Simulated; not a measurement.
**GdNi2: which magnetic order is lowest**

A self-consistent run ends on one state, which hangs on the start. Several orders of GdNi2 are therefore started and their energies compared.

Method: PBEsol with U = 6 eV on Gd f; plane-wave spin-polarised DFT, collinear, default PAW files, self-consistent single point.

**1. Set-up**

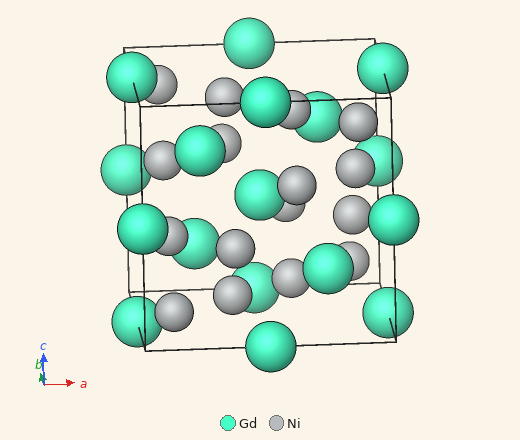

The cell as given, slightly off an axis (gadolinium teal, nickel light grey). This picture shows the conventional cell, with its axes. Some periodic images of atoms are drawn too.

**2. Run 1 (ferro ++++++)**

A self-consistent run from these starting moments shows which magnetic state they lead to.

All moments start parallel, the simplest order.

input.yaml

```yaml
crystal:
  lattice:
    - [0.0, 3.5730754009, 3.5730754009]
    - [3.5730754009, 0.0, 3.5730754009]
    - [3.5730754009, 3.5730754009, 0.0]
  atoms:
    - { symbol: Gd, position: [0.0, 0.0, 0.0], spin: 7.0 }
    - { symbol: Gd, position: [0.25, 0.25, 0.25], spin: 7.0 }
    - { symbol: Ni, position: [0.625, 0.625, 0.625], spin: 1.0 }
    - { symbol: Ni, position: [0.125, 0.625, 0.625], spin: 1.0 }
    - { symbol: Ni, position: [0.625, 0.125, 0.625], spin: 1.0 }
    - { symbol: Ni, position: [0.625, 0.625, 0.125], spin: 1.0 }
magnetization:
  spin_polarized: true
kpoints:
  mp_grid: { grid: [10, 10, 10] }
hamiltonian:
  xc: pbesol
  hubbard:
    sites: [{ species: Gd, l: f, u_eff: 6.0 }]
    projectors: ortho-atomic
scf:
  occupations: { method: fermi_dirac, width: 0.05 }
  lower_state_search: "off"
checkpoint:
  write: ground.run
  compress: false
  write_wavefunctions: false
  write_every: 100000
```

Started as:

```console
$ dft run input.yaml --threads 4 --pin off --max-ram 8192MiB --backend cpu --events-out ev --progress --plain --runs-dir out
```

Numbers of over 12 decimals in the logs are rounded to 6 here.

What it wrote:

```text
Engine: dft, aarch64-unknown-linux-gnu
Pseudopotentials: kind: paw
Pseudopotential: Gd, paw, valence charge 18, recommended cutoff 420 eV (normal), Gd.paw
Pseudopotential: Ni, paw, valence charge 18, recommended cutoff 420 eV (normal), Ni.paw
Functional definition: PBEsol
  exchange = pbesol_x
  correlation = pbesol_c
Crystal: 6 atoms, lattice volume = 91.234 Å³
Basis set: ecut = 420 eV, 1807 PW (Γ)
Bands: 76, of which v1, the nominal top of the filled ones, is band 54 counted from 1 (53 counted from 0)
Symmetry: 48 space group operations
Space group: Fd-3m (ITA 227), of the structure as read, at distance tolerance 4.5e-5 Å
Magnetic group: BNS 227.128 (UNI 1630), of the structure as read, at distance tolerance 4.5e-5 Å
k-points: 47 of 1000
Non-local potential: Gd, projectors of the file, l = 0: 3, l = 1: 2, l = 2: 2, l = 3: 3
Non-local potential: Ni, projectors of the file, l = 0: 3, l = 1: 2, l = 2: 3, l = 3: 1
PAW form: soft (Blöchl's): semilocal exchange-correlation on the pseudo side does not see the compensation charge
PAW frozen core: Gd, regenerated for the run's functional, and the local potential with it (the file was generated under x = pbe(κ = 0.804, μ = 0.219515), c = pbe(β = 0.066725))
PAW frozen core: Ni, regenerated for the run's functional, and the local potential with it (the file was generated under x = pbe(κ = 0.804, μ = 0.219515), c = pbe(β = 0.066725))
PAW one-centre angular grid: Gd, 590 points (default); XC on 64 Gauss nodes
PAW one-centre angular grid: Ni, 590 points (default); XC on 64 Gauss nodes
Initial density: superposition of atomic densities (chi_scale 0.1, normalization cell, long waves kept (reshape's long-wave potential 0.00 eV rms))
Starting moments: Σ|m| = 18 μB on 6 of 6 sites
Initial wavefunctions: pseudopotential atomic-orbital guess
Functional: x = pbesol(κ = 0.804, μ = 0.123457), c = pbesol(β = 0.046)
SCF iter   1: F=—  HF=-41672.857131 eV  |F-HF|=—  |Δ(HF+E_count)|=         —  Δρ=2.54e-1 (↑2.37e-1 ↓2.54e-1)  dr2=1.60e1  dr2_m=4.48e1  M=16.869 μB ∫|m|=16.889 μB  β_m=0.30  ethr=3.10e-3  ⟨swp⟩=5.7  Hψ=22780  notcnv=0  defer=20
preconditioner: auto → Kerker (q_TF=auto, 2.806 Å⁻¹)  [metal: Δε(μ)=0.004 eV  Ē_g=10.091 eV  σ=0.050 eV  W_gap=0.02  n_scr=26 (ndim 8)  ℏωp=33.0 eV  f_vac=0.000  D(μ)=6.42/eV (n_scr^D=64)]
spin=Collinear: Kerker preconditioning applied to the charge; magnetization (m = ρ↑ − ρ↓) channel mixes plain (no charge-response kernel on spin).
SCF iter   2: F=—  HF=-41674.815342 eV  |F-HF|=—  |Δ(HF+E_count)|=    1.96e0  Δρ=2.18e-1 (↑1.50e-1 ↓2.18e-1)  dr2=1.03e1  dr2_m=2.65e1  M=15.082 μB ∫|m|=15.116 μB  β_m=0.30  ethr=3.10e-3  ⟨swp⟩=3.0  Hψ=15535  notcnv=0  defer=512
SCF iter   3: F=—  HF=-41675.927690 eV  |F-HF|=—  |Δ(HF+E_count)|=    1.11e0  Δρ=1.39e-1 (↑1.15e-1 ↓1.39e-1)  dr2=8.00e-1  dr2_m=1.34e1  M=15.123 μB ∫|m|=15.151 μB  β_m=0.30  ethr=3.10e-3  ⟨swp⟩=2.3  Hψ=11569  notcnv=0  defer=544
SCF iter   4: F=—  HF=-41676.896433 eV  |F-HF|=—  |Δ(HF+E_count)|=   9.69e-1  Δρ=9.95e-2 (↑8.98e-2 ↓9.95e-2)  dr2=2.89e-1  dr2_m=7.48e0  M=14.865 μB ∫|m|=14.906 μB  β_m=0.30  ethr=7.41e-4  ⟨swp⟩=2.5  Hψ=12257  notcnv=0  defer=525
SCF iter   5: F=—  HF=-41677.299092 eV  |F-HF|=—  |Δ(HF+E_count)|=   4.03e-1  Δρ=7.20e-2 (↑7.13e-2 ↓7.20e-2)  dr2=1.05e-1  dr2_m=4.27e0  M=14.685 μB ∫|m|=14.755 μB  β_m=0.30  ethr=2.68e-4  ⟨swp⟩=3.2  Hψ=12942  notcnv=0  defer=525
SCF iter   6: F=—  HF=-41677.571199 eV  |F-HF|=—  |Δ(HF+E_count)|=   2.72e-1  Δρ=5.52e-2 (↑5.52e-2 ↓4.88e-2)  dr2=3.90e-2  dr2_m=2.26e0  M=14.584 μB ∫|m|=14.702 μB  β_m=0.30  ethr=9.75e-5  ⟨swp⟩=2.9  Hψ=14700  notcnv=0  defer=532
SCF iter   7: F=—  HF=-41677.734523 eV  |F-HF|=—  |Δ(HF+E_count)|=   1.63e-1  Δρ=4.05e-2 (↑4.05e-2 ↓3.63e-2)  dr2=2.43e-2  dr2_m=1.23e0  M=14.465 μB ∫|m|=14.715 μB  β_m=0.30  ethr=3.61e-5  ⟨swp⟩=2.5  Hψ=11886  notcnv=0  defer=532
Mixer restart at iter 7: flushing history
spin-set hold released at iteration 7 (site moments contracting): the magnetisation degrees of freedom join the quasi-Newton model from the next iteration; the mixer history was flushed
SCF iter   8: F=—  HF=-41677.811606 eV  |F-HF|=—  |Δ(HF+E_count)|=   7.71e-2  Δρ=2.90e-2 (↑2.90e-2 ↓2.81e-2)  dr2=1.04e-3  dr2_m=6.80e-1  M=14.374 μB ∫|m|=14.771 μB  β_m=0.65  ethr=2.25e-5  ⟨swp⟩=2.3  Hψ=9279  notcnv=0  defer=532
SCF iter   9: F=—  HF=-41678.011281 eV  |F-HF|=—  |Δ(HF+E_count)|=   2.00e-1  Δρ=2.67e-2 (↑2.67e-2 ↓1.65e-2)  dr2=1.25e0  dr2_m=2.21e-2  M=14.148 μB ∫|m|=15.094 μB  β_m=0.65  ethr=9.64e-7  ⟨swp⟩=3.9  Hψ=20532  notcnv=0  defer=532
SCF iter  10: F=—  HF=-41677.909615 eV  |F-HF|=—  |Δ(HF+E_count)|=   1.02e-1  Δρ=5.50e-3 (↑1.27e-3 ↓5.50e-3)  dr2=2.28e-2  dr2_m=6.43e-3  M=14.158 μB ∫|m|=15.029 μB  β_m=0.82  ethr=9.64e-7  ⟨swp⟩=3.1  Hψ=19891  notcnv=0  defer=541
SCF iter  11: F=—  HF=-41677.909987 eV  |F-HF|=—  |Δ(HF+E_count)|=   3.72e-4  Δρ=2.10e-3 (↑1.07e-3 ↓2.10e-3)  dr2=9.50e-4  dr2_m=1.98e-3  M=14.147 μB ∫|m|=15.122 μB  β_m=0.78  ethr=9.64e-7  ⟨swp⟩=2.6  Hψ=12802  notcnv=0  defer=541
SCF iter  12: F=—  HF=-41677.909991 eV  |F-HF|=—  |Δ(HF+E_count)|=   4.19e-6  Δρ=7.00e-4 (↑7.00e-4 ↓6.01e-4)  dr2=1.00e-4  dr2_m=3.28e-4  M=14.137 μB ∫|m|=15.172 μB  β_m=0.70  ethr=8.79e-7  ⟨swp⟩=2.4  Hψ=11282  notcnv=0  defer=541
SCF iter  13: F=—  HF=-41677.909991 eV  |F-HF|=—  |Δ(HF+E_count)|=   4.16e-7  Δρ=3.23e-4 (↑3.23e-4 ↓1.79e-4)  dr2=1.81e-4  dr2_m=7.06e-6  M=14.133 μB ∫|m|=15.211 μB  β_m=0.85  ethr=9.29e-8  ⟨swp⟩=2.4  Hψ=12945  notcnv=0  defer=541
SCF iter  14: F=—  HF=-41677.909995 eV  |F-HF|=—  |Δ(HF+E_count)|=   3.88e-6  Δρ=2.22e-4 (↑2.22e-4 ↓1.56e-4)  dr2=1.06e-4  dr2_m=1.06e-6  M=14.133 μB ∫|m|=15.218 μB  β_m=0.73  ethr=9.29e-8  ⟨swp⟩=1.5  Hψ=6986  notcnv=0  defer=541
SCF iter  15: F=—  HF=-41677.909990 eV  |F-HF|=—  |Δ(HF+E_count)|=   4.93e-6  Δρ=2.22e-5 (↑2.22e-5 ↓1.26e-5)  dr2=5.98e-7  dr2_m=4.69e-8  M=14.134 μB ∫|m|=15.218 μB  β_m=0.86  ethr=9.29e-8  ⟨swp⟩=1.5  Hψ=7057  notcnv=0  defer=541
SCF iter  16: F=—  HF=-41677.909986 eV  |F-HF|=—  |Δ(HF+E_count)|=   4.52e-6  Δρ=8.34e-6 (↑8.34e-6 ↓8.24e-6)  dr2=1.08e-8  dr2_m=5.39e-8  M=14.134 μB ∫|m|=15.218 μB  β_m=0.89  ethr=9.26e-11  ⟨swp⟩=2.4  Hψ=23273  notcnv=0
SCF iter  17: F=-41677.909986 eV  HF=-41677.909986 eV  |F-HF|=2.24e-8  |Δ(HF+E_count)|=   2.21e-8  Δρ=3.57e-6 (↑3.57e-6 ↓2.31e-6)  dr2=2.52e-8  dr2_m=3.75e-10  M=14.134 μB ∫|m|=15.219 μB  ethr=1.00e-11  ⟨swp⟩=1.9  Hψ=19759  notcnv=0
SCF 1 converged in 17 iterations: F = -41677.909986 eV  dr2 = 2.52e-8
  greatest PAW one-centre occupation: 1.001 electrons in one spin orbital (limit 2), on the Ni atom at site 4 (counted from 0), in its partial waves of l = 1
SCF converged after 17 iterations
Magnetization: 14.1337 μB (61.0669 up, 46.9331 down)
Absolute magnetization: 15.2192 μB (∫|ρ↑−ρ↓|, with the PAW one-centre terms)
Spin contamination: 0.1501 ħ² per cell (⟨S²⟩ above its minimum at these occupations)
Per-site moments (μB) at R_I (Å): [(7.109864, 1.222088), (7.109864, 1.222088), (-0.130667, 1.042200), (-0.130667, 1.042200), (-0.130667, 1.042200), (-0.130667, 1.042200)]
Free energy (F): -41677.909986 eV
Harris-Foulkes:  -41677.909986 eV  (|F-HF|=2.24e-8)
Internal energy: -41677.888286 eV  (E = F + TS)
E sigma→0 (E₀):  -41677.899136 eV
Entropy (-TS):   -0.021700 eV (-3.617 meV/atom)
Fermi energy:    17.707896 eV
--- Per-component energies (eV) ---
  E_band       = -1064.871458
  E_kinetic    = 1954.343756
  E_local      = -18629.256185  (includes V_loc(G=0)·N_el)
  E_nonlocal   = 3120.916647
  E_hartree    = 7893.613240
  E_xc         = -807.344726
  E_vxc        = -950.183554  (∫ρ·V_xc dr)
  E_hubbard    = 0.268744  (on-site DFT+U / exact-exchange correction)
  E_vhub       = -41.646025  (the Hubbard potential's part of the band-sum identity)
  E_paw        = -19071.951678  (= ΣΔE_a)
  E_vpaw       = -2306.298107  (= ΣTr[D̂ρ^β])
  E_aug_tail   = 0.001892  (compensation charges beyond the density's cutoff)
  E_ewald      = -16140.591473
  E_core_change = 2.111497  (= ΣΔE_core)
  E_smearing   = -0.021700  (= −TS)
  E_closure    = -0.000000  (closes the sum)
  Σ components = -41677.909986   (vs F -41677.909986, Δ=0.00e0)
Occupation matrices written to <dir>
```

Wall time 17 s (4 threads of Arm Neoverse V2, shared host); peak memory 0.87 GiB.

The column dr2 measures how far the density is from self-consistency, as an energy; F and HF (Harris–Foulkes) agree once it is small.

Site moment by atom:

```csv
atom,site moment (μB)
Gd1,7.11
Gd2,7.11
Ni3,-0.13
Ni4,-0.13
Ni5,-0.13
Ni6,-0.13
```

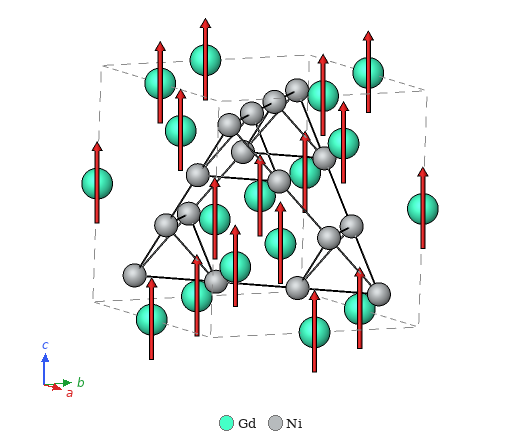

Site moment as arrows, the longest 7.11 μB. Up and down stand for the sign. Arrows give size and sign along the axis of quantisation, drawn up and down the page. Some periodic images of atoms are drawn too.

The run ends ferromagnetic, with moments up to 7.11 μB; some typed moments fell under 0.15 μB.

**3. Run 2 (antiferro +−++−−)**

Opposed moments come next; the k mesh has the same density, so that energies compare.

input.yaml, the sections that differ from step 2:

```yaml
crystal:
  lattice:
    - [0.0, 3.5730754009, 3.5730754009]
    - [3.5730754009, 0.0, 3.5730754009]
    - [3.5730754009, 3.5730754009, 0.0]
  atoms:
    - { symbol: Gd, position: [0.0, 0.0, 0.0], spin: 7.0 }
    - { symbol: Gd, position: [0.25, 0.25, 0.25], spin: -7.0 }
    - { symbol: Ni, position: [0.625, 0.625, 0.625], spin: 1.0 }
    - { symbol: Ni, position: [0.125, 0.625, 0.625], spin: 1.0 }
    - { symbol: Ni, position: [0.625, 0.125, 0.625], spin: -1.0 }
    - { symbol: Ni, position: [0.625, 0.625, 0.125], spin: -1.0 }
# magnetization, kpoints, hamiltonian, scf, checkpoint: as in step 2
```

What it wrote:

```text
[...]
Crystal: 6 atoms, lattice volume = 91.234 Å³
Basis set: ecut = 420 eV, 1807 PW (Γ)
Bands: 76, of which v1, the nominal top of the filled ones, is band 54 counted from 1 (53 counted from 0)
Symmetry: 4 space group operations
[...]
k-points: 171 of 1000 (time reversal used)
[...]
Starting moments: Σ|m| = 18 μB on 6 of 6 sites
Starting magnetic order: altermagnet, d-wave, planar spin-momentum locking; spin-degenerate planes through Γ normal to [1 -1 1], [1 1 -1] of the run's lattice
[...]
SCF iter   1: F=—  HF=-41673.517231 eV  |F-HF|=—  |Δ(HF+E_count)|=         —  Δρ=2.44e-1 (↑2.44e-1 ↓2.44e-1)  dr2=1.55e1  dr2_m=4.41e1  M=-0.000 μB ∫|m|=16.769 μB  β_m=0.30  ethr=3.10e-3  ⟨swp⟩=4.1  Hψ=80132  notcnv=0  defer=2115
[...]
SCF iter  18: F=-41677.883793 eV  HF=-41677.883793 eV  |F-HF|=6.90e-8  |Δ(HF+E_count)|=   4.73e-9  Δρ=5.02e-6 (↑5.02e-6 ↓4.73e-6)  dr2=6.68e-8  dr2_m=1.50e-10  M=0.000 μB ∫|m|=14.402 μB  ethr=9.26e-11  ⟨swp⟩=3.8  Hψ=62783  notcnv=0
SCF 1 converged in 18 iterations: F = -41677.883793 eV  dr2 = 6.68e-8
[...]
SCF converged after 18 iterations
Magnetization: 0.0000 μB (54.0000 up, 54.0000 down)
Absolute magnetization: 14.4110 μB (∫|ρ↑−ρ↓|, with the PAW one-centre terms)
[...]
Per-site moments (μB) at R_I (Å): [(7.059816, 1.222088), (-7.059818, 1.222088), (3.3943879508410493e-6, 1.042200), (3.3943879498624734e-6, 1.042200), (1.3047564876347863e-7, 1.042200), (1.3047564826192551e-7, 1.042200)]
Free energy (F): -41677.883793 eV
[...]
Internal energy: -41677.864444 eV  (E = F + TS)
E sigma→0 (E₀):  -41677.874119 eV
Entropy (-TS):   -0.019349 eV (-3.225 meV/atom)
Fermi energy:    17.701438 eV
[...]
Occupation matrices written to <dir>
```

Elapsed: 1.8 min, on 4 threads; peak memory 2.1 GiB.

Site moment by atom:

| atom | site moment (μB) |
| --- | --- |
| Gd1 | 7.06 |
| Gd2 | -7.06 |
| Ni3 | 0.00 |
| Ni4 | 0.00 |
| Ni5 | 0.00 |
| Ni6 | 0.00 |

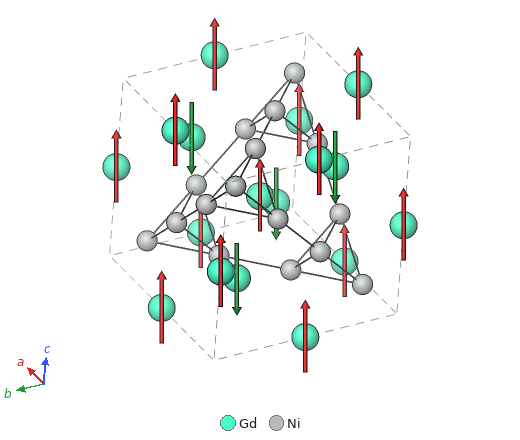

Site moment as arrows, the longest 7.06 μB. Up and down stand for the sign. Arrows give size and sign along the axis of quantisation, drawn up and down the page. The two directions have two colours. Some periodic images of atoms are drawn too.

The run ends antiferromagnetic, with moments up to 7.06 μB; some typed moments fell under 0.15 μB, 4.37 meV an atom above the first run in free energy.

**4. Start 3: antiferro q=(1/2,1/2,1/2) +−+−+−+−−+−+**

Wavevectors q are in fractions of the reciprocal vectors of the first cell as typed.

The cell is doubled to 12 atoms to hold this order.

input.yaml, the sections that differ from step 3:

```yaml
crystal:
  lattice:
    - [0.0, 7.1461508018, 7.1461508018]
    - [3.5730754009, 3.5730754009, 7.1461508018]
    - [3.5730754009, 7.1461508018, 3.5730754009]
  atoms:
    - { symbol: Gd, position: [0.0, 0.0, 0.0], spin: 7.0 }
    - { symbol: Gd, position: [0.5, 0.0, 0.0], spin: -7.0 }
    - { symbol: Gd, position: [0.875, 0.25, 0.25], spin: 7.0 }
    - { symbol: Gd, position: [0.375, 0.25, 0.25], spin: -7.0 }
    - { symbol: Ni, position: [0.6875, 0.625, 0.625], spin: 1.0 }
    - { symbol: Ni, position: [0.1875, 0.625, 0.625], spin: -1.0 }
    - { symbol: Ni, position: [0.4375, 0.625, 0.625], spin: 1.0 }
    - { symbol: Ni, position: [0.9375, 0.625, 0.625], spin: -1.0 }
    - { symbol: Ni, position: [0.9375, 0.125, 0.625], spin: -1.0 }
    - { symbol: Ni, position: [0.4375, 0.125, 0.625], spin: 1.0 }
    - { symbol: Ni, position: [0.9375, 0.625, 0.125], spin: -1.0 }
    - { symbol: Ni, position: [0.4375, 0.625, 0.125], spin: 1.0 }
kpoints:
  mp_grid: { grid: [5, 10, 10] }
# magnetization, hamiltonian, scf, checkpoint: as in step 3
```

What it wrote:

```text
[...]
Free energy (F): -83355.792576 eV
[...]
Internal energy: -83355.752093 eV  (E = F + TS)
E sigma→0 (E₀):  -83355.772335 eV
Entropy (-TS):   -0.040484 eV (-3.374 meV/atom)
Fermi energy:    17.697209 eV
[...]
Occupation matrices written to <dir>
[key lines of the parts left out:]
SCF converged after 24 iterations
Magnetization: 0.0000 μB (108.0000 up, 108.0000 down)
```

Elapsed: 4.3 min, on 4 threads; peak memory 5.2 GiB; 17 min of CPU time.

Site moment by atom:

| atom | site moment (μB) |
| --- | --- |
| Gd1 | 7.08 |
| Gd2 | -7.08 |
| Gd3 | 7.08 |
| Gd4 | -7.08 |
| Ni5 | 0.00 |
| Ni6 | 0.00 |
| Ni7 | 0.04 |
| Ni8 | -0.04 |
| Ni9 | 0.04 |
| Ni10 | -0.04 |
| Ni11 | 0.04 |
| Ni12 | -0.04 |

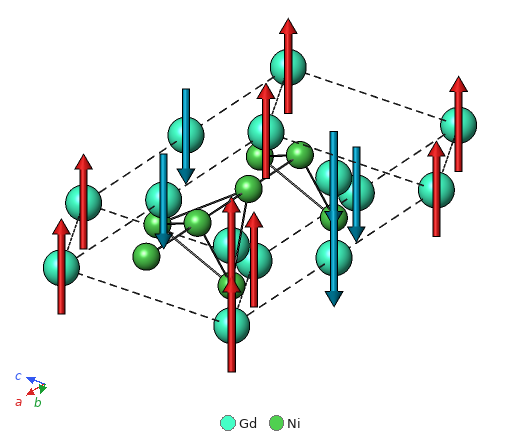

Site moment as arrows, the longest 7.08 μB. Up and down stand for the sign. Arrows give size and sign along the axis of quantisation, drawn up and down the page. The two directions have two colours. Some periodic images of atoms are drawn too.

The run ends antiferromagnetic, with moments up to 7.08 μB; some typed moments fell under 0.15 μB, 2.28 meV an atom above the first run in free energy.

**5. Run 4 (antiferro q=(0,0,1/2) +−+−+−+−−++−)**

The density is converged from the given moments; the state reached depends on that start.

The cell is doubled to 12 atoms to hold this order.

This run holds the same structure in another cell (a 10.106 → 5.053 Å, b 8.752 → 5.053 Å, c 8.752 → 10.106 Å, α 33.6 → 60.0°, β 30.0 → 60.0°, γ 30.0 → 60.0°).

input.yaml, the sections that differ from step 4:

```yaml
crystal:
  lattice:
    - [0.0, 3.5730754009, 3.5730754009]
    - [3.5730754009, 0.0, 3.5730754009]
    - [7.1461508018, 7.1461508018, 0.0]
  atoms:
    - { symbol: Gd, position: [0.0, 0.0, 0.0], spin: 7.0 }
    - { symbol: Gd, position: [0.0, 0.0, 0.5], spin: -7.0 }
    - { symbol: Gd, position: [0.25, 0.25, 0.125], spin: 7.0 }
    - { symbol: Gd, position: [0.25, 0.25, 0.625], spin: -7.0 }
    - { symbol: Ni, position: [0.625, 0.625, 0.3125], spin: 1.0 }
    - { symbol: Ni, position: [0.625, 0.625, 0.8125], spin: -1.0 }
    - { symbol: Ni, position: [0.125, 0.625, 0.3125], spin: 1.0 }
    - { symbol: Ni, position: [0.125, 0.625, 0.8125], spin: -1.0 }
    - { symbol: Ni, position: [0.625, 0.125, 0.3125], spin: -1.0 }
    - { symbol: Ni, position: [0.625, 0.125, 0.8125], spin: 1.0 }
    - { symbol: Ni, position: [0.625, 0.625, 0.0625], spin: 1.0 }
    - { symbol: Ni, position: [0.625, 0.625, 0.5625], spin: -1.0 }
kpoints:
  mp_grid: { grid: [10, 10, 5] }
# magnetization, hamiltonian, scf, checkpoint: as in step 4
```

What it wrote:

```text
[...]
Crystal: 12 atoms, lattice volume = 182.468 Å³
Basis set: ecut = 420 eV, 3579 PW (Γ)
Bands: 152, of which v1, the nominal top of the filled ones, is band 108 counted from 1 (107 counted from 0)
Symmetry: 2 space group operations
[...]
k-points: 141 of 500 (time reversal used)
[...]
Starting moments: Σ|m| = 36 μB on 12 of 12 sites
[...]
Free energy (F): -83355.786593 eV
[...]
Internal energy: -83355.746040 eV  (E = F + TS)
E sigma→0 (E₀):  -83355.766316 eV
Entropy (-TS):   -0.040553 eV (-3.379 meV/atom)
Fermi energy:    17.696897 eV
[...]
Occupation matrices written to <dir>
[key lines of the parts left out:]
SCF converged after 22 iterations
Magnetization: 0.0000 μB (108.0000 up, 108.0000 down)
```

Wall time 3.9 min (4 threads); peak memory 5.2 GiB.

The run ends antiferromagnetic, with moments up to 7.08 μB; some typed moments fell under 0.15 μB, 2.78 meV an atom above the first run in free energy.

**6. The states side by side**

Lowest of the starts tried; no proof of the ground state; magnetic atoms are those with over 0.25 μB in the lowest state with moments; «order kept» is no where a typed moment turned over or fell under 0.15 μB. Ranking, by row:

```
                           typed order        final state  order kept  energy over the lowest (meV an atom)  energy (meV a magnetic atom)  largest moment (μB)  net moment (μB a cell)  atoms
                          ferro ++++++      ferromagnetic          no                                     0                             0                 7.11                   14.13      6
antiferro q=(1/2,1/2,1/2) +-+-+-+--+-+  antiferromagnetic          no                                 2.283                         6.849                7.077                       0     12
    antiferro q=(0,0,1/2) +-+-+-+--++-  antiferromagnetic          no                                 2.782                         8.345                7.078                       0     12
                      antiferro +-++--  antiferromagnetic          no                                 4.365                          13.1                 7.06                       0      6
```

**7. Results**

```json
{"lowest state found": "ferromagnetic (typed ferro ++++++)", "largest site moment in that state": "7.11 μB", "net moment a cell in that state": "14.1 μB", "next state": "antiferromagnetic, 6.85 meV a magnetic atom higher"}
```

Of the runs that finished, the ferromagnetic state from the start «ferro ++++++» lies lowest, with moments up to 7.11 μB, 6.8 meV a magnetic atom below the next, an antiferromagnetic state.

To bear in mind: Only free energies at a smearing of 0.05 eV are compared; with states at the Fermi level the differences shift at zero width. Only 4 distinct collinear end states were compared; further patterns, canted and longer-period orders are not in the ranking. The cell is a computed entry of a database, at its computed volume; whether it is the phase that this substance takes at low temperature was not checked, so the results belong to this structure alone. The program's own search for lower states was off in the run that this rests on. The 4f shell is half filled, so it carries no orbital moment to first order.

[Logs and program files are shortened in this print: banners, set-up blocks, solver, clock and traceback lines can be left out without a mark of their own.]

[Logs are printed without paths, hosts, clocks, repeated set-up lines and the standing remarks that a program may print on its own settings, such as how far it seeks lower states.]

[Hosts, paths, dates, database ids (printed as entryN), source tags and the programs' standing remarks are cut or masked in the printed files.]

[Where a cell is said to come from a database of computed structures, the database is the Materials Project.]
